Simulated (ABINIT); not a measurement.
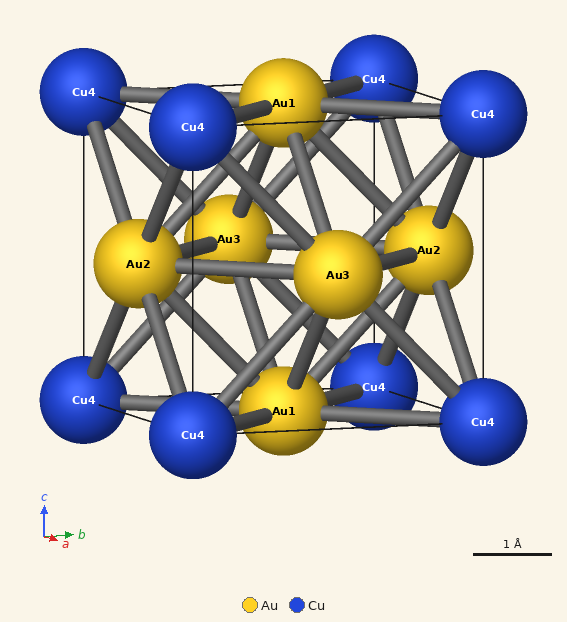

Figure 1. The structure (ball-and-stick view of the cell of the calculation, seen slightly off an axis; atoms are numbered from 1 in the order of the input). An atom can appear more than once, as a periodic image.

# CuAu3: positron calculation (part 1 of 2)

The run: positron calculation of CuAu3 (4 atoms in the cell). Method and program: Kohn-Sham DFT of a periodic cell, LDA, JTH PAW LDA v2.0, no spin polarisation (ABINIT 10.8.3).

The structure derives from an entry of the Crystallography Open Database.

Input:
```
# Datasets
ndtset 2

# Pseudopotentials
pp_dirpath "./"
pseudos "Au.LDA_PW-JTH.xml, Cu.LDA_PW-JTH.xml"

# Structure
acell 3.98 3.98 3.98 Angstrom
rprim
     1.0000000000     0.0000000000     0.0000000000
     0.0000000000     1.0000000000     0.0000000000
     0.0000000000     0.0000000000     1.0000000000
ntypat 2
znucl 79 29
natom 4
typat 1 1 1 2
xred
            1/2            1/2            0.0
            1/2            0.0            1/2
            0.0            1/2            1/2
            0.0            0.0            0.0

# Plane-wave basis
ecut 22.0
pawecutdg 44.0

# Exchange and correlation
ixc 7

# SCF cycle
nstep 80

# Output
iomode 3
prteig 0
prtebands 0
prtwf 0

# Dataset 1: electrons
kptopt1 1
ngkpt1 5 5 5
nshiftk1 1
shiftk1 0.0 0.0 0.0
nband1 32
occopt1 3
tsmear1 0.2 eV
tolvrs1 1.0e-10
prtden1 1

# Dataset 2: positron in the electrons' density
positron2 1
ixcpositron2 31
getden2 1
kptopt2 0
nkpt2 1
kpt2 0.0 0.0 0.0
nband2 1
occopt2 2
occ2 1.0
posocc2 1.0
toldfe2 1.0e-7
nline2 10
nnsclo2 2
optforces2 0
optstress2 0
prtden2 0
```

Machine: 1 thread of AMD EPYC (Zen 5), 32 GiB of memory available, shared host.

Launch command:
```bash
abinit run.abi > log 2>&1
```

Output:
```
.Version 10.8.3 of ABINIT
 DATASET    1 : space group Pm -3 m (#221); Bravais cP (primitive cubic)
================================================================================
 Values of the parameters that define the memory need for DATASET  1.
     intxc =       0    ionmov =       0      iscf =      17    lmnmax =      18
     lnmax =       6     mgfft =      32  mpssoang =       3    mqgrid =    3001
     natom =       4  nloc_mem =       2    nspden =       1   nspinor =       1
    nsppol =       1      nsym =      48    n1xccc =       1    ntypat =       2
    occopt =       3   xclevel =       1
       mpw =        2104          nfft =       32768          nkpt =          10
 PAW method is used; the additional fine FFT grid is defined by:
   mgfftf=        48    nfftf =    110592
================================================================================
================================================================================

 DATASET    2 : space group Pm -3 m (#221); Bravais cP (primitive cubic)
================================================================================
 Values of the parameters that define the memory need for DATASET  2.
     intxc =       0    ionmov =       0      iscf =      17    lmnmax =      18
     lnmax =       6     mgfft =      32  mpssoang =       3    mqgrid =    3001
     natom =       4  nloc_mem =       2    nspden =       1   nspinor =       1
    nsppol =       1      nsym =      48    n1xccc =       1    ntypat =       2
    occopt =       2   xclevel =       1
       mpw =        1052          nfft =       32768          nkpt =           1
 PAW method is used; the additional fine FFT grid is defined by:
   mgfftf=        48    nfftf =    110592
================================================================================
================================================================================

--------------------------------------------------------------------------------
------------- Echo of variables that govern the present computation ------------
--------------------------------------------------------------------------------
 -outvars: echo values of preprocessed input variables --------
            acell      7.5211099811E+00  7.5211099811E+00  7.5211099811E+00 Bohr
              amu      1.96966540E+02  6.35460000E+01
             ecut      2.20000000E+01 Hartree
           getden1          0
           getden2          1
              ixc           7
      ixcpositron1          1
      ixcpositron2         31
           jdtset        1    2
           kptopt1          1
           kptopt2          0
         kptrlatt        5    0    0      0    5    0      0    0    5
          kptrlen1     3.76055499E+01
          kptrlen2     3.00000000E+01
            natom           4
            nband1         32
            nband2          1
           ndtset           2
            ngfft          32      32      32
          ngfftdg          48      48      48
             nkpt1         10
             nkpt2          1
            nline1          4
            nline2         10
           nnsclo1          0
           nnsclo2          2
            nstep          80
             nsym          48
           ntypat           2
           occopt1          3
           occopt2          2
        optforces1          2
        optforces2          0
        optstress1          1
        optstress2          0
        pawecutdg      4.40000000E+01 Hartree
         positron1          0
         positron2          1
           prtden1          1
           prtden2          0
        prtebands           0
           prteig           0
            prtwf           0
           shiftk1     0.00000000E+00  0.00000000E+00  0.00000000E+00
           shiftk2     5.00000000E-01  5.00000000E-01  5.00000000E-01
          spgroup         221
           toldfe1     0.00000000E+00 Hartree
           toldfe2     1.00000000E-07 Hartree
           tolvrs1     1.00000000E-10
           tolvrs2     0.00000000E+00
           tsmear1     7.34986444E-03 Hartree
           tsmear2     1.00000000E-02 Hartree
            typat      1  1  1  2
           useylm           1
           xangst      1.9900000000E+00  1.9900000000E+00  0.0000000000E+00
                       1.9900000000E+00  0.0000000000E+00  1.9900000000E+00
                       0.0000000000E+00  1.9900000000E+00  1.9900000000E+00
                       0.0000000000E+00  0.0000000000E+00  0.0000000000E+00
            xcart      3.7605549906E+00  3.7605549906E+00  0.0000000000E+00
                       3.7605549906E+00  0.0000000000E+00  3.7605549906E+00
                       0.0000000000E+00  3.7605549906E+00  3.7605549906E+00
                       0.0000000000E+00  0.0000000000E+00  0.0000000000E+00
             xred      5.0000000000E-01  5.0000000000E-01  0.0000000000E+00
                       5.0000000000E-01  0.0000000000E+00  5.0000000000E-01
                       0.0000000000E+00  5.0000000000E-01  5.0000000000E-01
                       0.0000000000E+00  0.0000000000E+00  0.0000000000E+00
            znucl       79.00000   29.00000

================================================================================

 chkinp: Checking input parameters for consistency, jdtset=   1.

 chkinp: Checking input parameters for consistency, jdtset=   2.

================================================================================
== DATASET  1 ==================================================================

--- !DatasetInfo
iteration_state: {dtset: 1, }
dimensions: {natom: 4, nkpt: 10, mband: 32, nsppol: 1, nspinor: 1, nspden: 1, mpw: 2104, }
cutoff_energies: {ecut:  22.0, pawecutdg:  44.0, }
electrons: {nelect:   5.20000000E+01, charge:   0.00000000E+00, occopt:   3.00000000E+00, tsmear:   7.34986444E-03, }
meta: {optdriver: 0, ionmov: 0, optcell: 0, iscf: 17, paral_kgb: 0, }
...

 Exchange-correlation functional for the present dataset will be:
  LDA: Perdew-Wang 92 LSD fit to Ceperley-Alder data - ixc=7
  J.P.Perdew and Y.Wang, PRB 45, 13244 (1992)

 Real(R)+Recip(G) space primitive vectors, cartesian coordinates (Bohr,Bohr^-1):
 R(1)=  7.5211100  0.0000000  0.0000000  G(1)=  0.1329591  0.0000000  0.0000000
 R(2)=  0.0000000  7.5211100  0.0000000  G(2)=  0.0000000  0.1329591  0.0000000
 R(3)=  0.0000000  0.0000000  7.5211100  G(3)=  0.0000000  0.0000000  0.1329591
 Unit cell volume ucvol=  4.2544735E+02 bohr^3
 Angles (23,13,12)=  9.00000000E+01  9.00000000E+01  9.00000000E+01 degrees

 Coarse grid specifications (used for wave-functions):

 getcut: wavevector=  0.0000  0.0000  0.0000  ngfft=  32  32  32
         ecut(hartree)=     22.000   => boxcut(ratio)=   2.01508

 Fine grid specifications (used for densities):

 getcut: wavevector=  0.0000  0.0000  0.0000  ngfft=  48  48  48
         ecut(hartree)=     44.000   => boxcut(ratio)=   2.13731

--- Pseudopotential description ------------------------------------------------
- pspini: atom type   1  psp file is ./Au.LDA_PW-JTH.xml
 Pseudopotential format is: paw10
 basis_size (lnmax)=  6 (lmn_size= 18), orbitals=   0   0   1   1   2   2
 Spheres core radius: rc_sph= 2.50869560
 Shapefunction is SIN type: shapef(r)=[sin(pi*r/rshp)/(pi*r/rshp)]**2
 Radius for shape functions =  2.26305713
 Compensation charge density is not taken into account in XC energy/potential

- pspini: atom type   2  psp file is ./Cu.LDA_PW-JTH.xml
 Pseudopotential format is: paw10
 basis_size (lnmax)=  6 (lmn_size= 18), orbitals=   0   0   1   1   2   2
 Spheres core radius: rc_sph= 2.00090475
 Shapefunction is SIN type: shapef(r)=[sin(pi*r/rshp)/(pi*r/rshp)]**2
 Radius for shape functions =  1.80603571
 Compensation charge density is not taken into account in XC energy/potential

   7.19746472E+03                                ecore*ucvol(ha*bohr**3)
--------------------------------------------------------------------------------

================================================================================

--- !BeginCycle
iteration_state: {dtset: 1, }
solver: {iscf: 17, nstep: 80, nline: 4, wfoptalg: 10, }
tolerances: {tolvrs: 1.00E-10, }
...

     iter   Etot(hartree)      deltaE(h)  residm     nres2
 ETOT  1  -295.43353205455    -2.954E+02 2.533E+01 4.667E+01
 ETOT  2  -301.38149081056    -5.948E+00 4.733E-01 1.665E+02
 ETOT  3  -301.15751726100     2.240E-01 1.843E-01 5.039E+01
 ETOT  4  -301.07680560553     8.071E-02 1.217E-01 7.313E+00
 ETOT  5  -301.09041882681    -1.361E-02 3.046E-02 2.966E+00
 ETOT  6  -301.08242896111     7.990E-03 1.229E-02 1.963E+00
 ETOT  7  -301.08001209983     2.417E-03 9.763E-03 2.536E-02
 ETOT  8  -301.08410730823    -4.095E-03 1.666E-02 1.111E-01
 ETOT  9  -301.08439639649    -2.891E-04 8.642E-03 1.120E-01
 ETOT 10  -301.08431219152     8.420E-05 8.346E-03 8.913E-02
 ETOT 11  -301.08427154494     4.065E-05 2.879E-03 5.876E-02
 ETOT 12  -301.08420649566     6.505E-05 2.308E-03 2.403E-02
 ETOT 13  -301.08419033785     1.616E-05 9.853E-04 1.379E-02
 ETOT 14  -301.08420756053    -1.722E-05 8.428E-04 1.785E-02
 ETOT 15  -301.08420853417    -9.736E-07 6.125E-04 1.745E-02
 ETOT 16  -301.08421149884    -2.965E-06 5.157E-04 1.880E-02
 ETOT 17  -301.08424035569    -2.886E-05 4.078E-04 2.510E-02
 ETOT 18  -301.08425201599    -1.166E-05 3.764E-04 2.785E-02
 ETOT 19  -301.08416700130     8.501E-05 2.812E-04 3.142E-03
 ETOT 20  -301.08419111979    -2.412E-05 2.279E-04 6.009E-03
 ETOT 21  -301.08417120293     1.992E-05 1.779E-04 3.818E-04
 ETOT 22  -301.08417764334    -6.440E-06 1.532E-04 9.099E-04
 ETOT 23  -301.08417511630     2.527E-06 1.133E-04 3.079E-04
 ETOT 24  -301.08417491256     2.037E-07 9.431E-05 9.687E-05
 ETOT 25  -301.08417472718     1.854E-07 7.081E-05 2.068E-05
 ETOT 26  -301.08417472467     2.510E-09 5.973E-05 2.178E-07
 ETOT 27  -301.08417474224    -1.757E-08 4.459E-05 9.956E-08
 ETOT 28  -301.08417474292    -6.812E-10 3.747E-05 5.351E-08
 ETOT 29  -301.08417474296    -4.809E-11 2.806E-05 2.471E-08
 ETOT 30  -301.08417474292     4.206E-11 2.364E-05 6.662E-09
 ETOT 31  -301.08417474295    -2.314E-11 1.771E-05 7.217E-10
 ETOT 32  -301.08417474295    -3.809E-12 1.494E-05 9.604E-10
 ETOT 33  -301.08417474295    -1.705E-13 1.121E-05 1.033E-10
 ETOT 34  -301.08417474295     7.390E-13 9.455E-06 6.622E-11

 At SCF step   34       nres2   =  6.62E-11 < tolvrs=  1.00E-10 =>converged.

 Cartesian components of stress tensor (hartree/bohr^3)
  sigma(1 1)=  1.82792006E-04  sigma(3 2)=  0.00000000E+00
  sigma(2 2)=  1.82792006E-04  sigma(3 1)=  0.00000000E+00
  sigma(3 3)=  1.82792006E-04  sigma(2 1)=  0.00000000E+00

--- !ResultsGS
iteration_state: {dtset: 1, }
comment   : Summary of ground state results
lattice_vectors:
- [  7.5211100,   0.0000000,   0.0000000, ]
- [  0.0000000,   7.5211100,   0.0000000, ]
- [  0.0000000,   0.0000000,   7.5211100, ]
lattice_lengths: [   7.52111,    7.52111,    7.52111, ]
lattice_angles: [ 90.000,  90.000,  90.000, ] # degrees, (23, 13, 12)
lattice_volume:   4.2544735E+02
convergence: {deltae:  7.390E-13, res2:  6.622E-11, residm:  9.455E-06, diffor: null, }
etotal    :  -3.01084175E+02
entropy   :   0.00000000E+00
fermie    :   2.78800895E-01
cartesian_stress_tensor: # hartree/bohr^3
- [  1.82792006E-04,   0.00000000E+00,   0.00000000E+00, ]
- [  0.00000000E+00,   1.82792006E-04,   0.00000000E+00, ]
- [  0.00000000E+00,   0.00000000E+00,   1.82792006E-04, ]
pressure_GPa:  -5.3779E+00
xred      :
- [  5.0000E-01,   5.0000E-01,   0.0000E+00, Au]
- [  5.0000E-01,   0.0000E+00,   5.0000E-01, Au]
- [  0.0000E+00,   5.0000E-01,   5.0000E-01, Au]
- [  0.0000E+00,   0.0000E+00,   0.0000E+00, Cu]
cartesian_forces: # hartree/bohr
- [ -0.00000000E+00,  -0.00000000E+00,  -0.00000000E+00, ]
- [ -0.00000000E+00,  -0.00000000E+00,  -0.00000000E+00, ]
- [ -0.00000000E+00,  -0.00000000E+00,  -0.00000000E+00, ]
- [ -0.00000000E+00,  -0.00000000E+00,  -0.00000000E+00, ]
force_length_stats: {min:   0.00000000E+00, max:   0.00000000E+00, mean:   0.00000000E+00, }
...

 Integrated electronic density in atomic spheres:
 ------------------------------------------------
 Atom  Sphere_radius  Integrated_density
    1        2.50870          9.52042587
    2        2.50870          9.52042587
    3        2.50870          9.52042587
    4        2.00090         17.31700033

================================================================================

 ----iterations are completed or convergence reached----
```

Cost: the ABINIT run behind this (4 atoms in its input) needed 29 s on one thread of AMD EPYC 9R45 (Zen 5). The machine was shared, so the time is rough.
